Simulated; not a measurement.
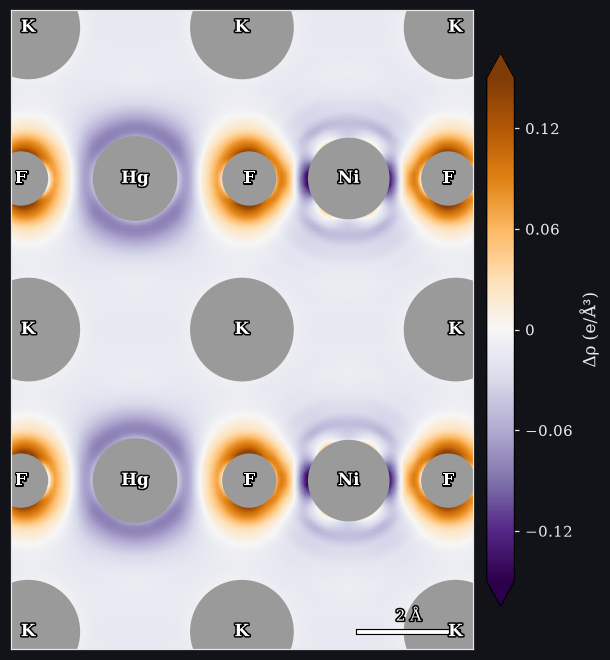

Figure. K2NiHgF6. Deformation density (self-consistent density less superposed neutral spherical atoms): a map on the (011) plane of the conventional cell, with grey discs over the atomic cores. Cores are masked to 1.0 Å (K), 0.8 Å (Ni), 0.9 Å (Hg) and 0.6 Å (F).

Space group Fm-3m; spin-polarised. Net moment 2.0 μB in the 10-atom cell of the calculation; other magnetic orders weren't tried. The cell comes from a database of computed structures, not from a measurement.

Theory: DFT PBE, scalar-relativistic, plane waves, PAW.

In a PAW calculation such maps are meaningful between the atoms, not at the nuclei.

```
CELL_PARAMETERS angstrom
8.65039 0.00000 0.00000
0.00000 8.65039 0.00000
0.00000 0.00000 8.65039
ATOMIC_POSITIONS crystal
K 0.25000 0.25000 0.25000
K 0.75000 0.75000 0.25000
K 0.75000 0.25000 0.75000
K 0.25000 0.75000 0.75000
K 0.75000 0.25000 0.25000
K 0.25000 0.75000 0.25000
K 0.25000 0.25000 0.75000
K 0.75000 0.75000 0.75000
Ni 0.00000 0.00000 0.00000
Ni 0.50000 0.50000 0.00000
Ni 0.50000 0.00000 0.50000
Ni 0.00000 0.50000 0.50000
Hg 0.50000 0.00000 0.00000
Hg 0.00000 0.50000 0.00000
Hg 0.00000 0.00000 0.50000
Hg 0.50000 0.50000 0.50000
F 0.00000 0.00000 0.23282
F 0.50000 0.50000 0.23282
F 0.50000 0.00000 0.73282
F 0.00000 0.50000 0.73282
F 0.76718 0.00000 0.00000
F 0.26718 0.50000 0.00000
F 0.26718 0.00000 0.50000
F 0.76718 0.50000 0.50000
F 0.50000 0.00000 0.26718
F 0.00000 0.50000 0.26718
F 0.00000 0.00000 0.76718
F 0.50000 0.50000 0.76718
F 0.00000 0.23282 0.00000
F 0.50000 0.73282 0.00000
F 0.50000 0.23282 0.50000
F 0.00000 0.73282 0.50000
F 0.50000 0.26718 0.00000
F 0.00000 0.76718 0.00000
F 0.00000 0.26718 0.50000
F 0.50000 0.76718 0.50000
F 0.23282 0.00000 0.00000
F 0.73282 0.50000 0.00000
F 0.73282 0.00000 0.50000
F 0.23282 0.50000 0.50000
```

### What does the deformation density say about the bonding?

F–Ni (2.01 Å): Δρ is −0.06 e/Å³ at the midpoint (close to a masked core, so read it with care). F–Hg (2.31 Å): Δρ is −0.04 e/Å³ at the midpoint, so little or no bond charge builds up halfway. F–K (3.06 Å): Δρ is −0.008 e/Å³ at the midpoint, so little or no bond charge builds up halfway. Over the whole cell, outside the masked cores, the largest gain lies at the edge of the masked core of F, and the largest loss lies at the edge of the masked core of Ni. In all about 0.23 e an atom is rearranged against the free atoms. Bader charges: K +0.90, Ni +1.39, Hg +1.23 and F −0.74 e.

The run behind this (10 atoms in its input) needed 44 s on 2 threads of Arm Neoverse V1, with a peak memory of 0.64 GiB. Launch command: `dft run input.yaml --threads 2 --pin off --max-ram 4096MiB --backend cpu --events-out ev --progress --plain --runs-dir out`. The host was shared, and the program was a development build.
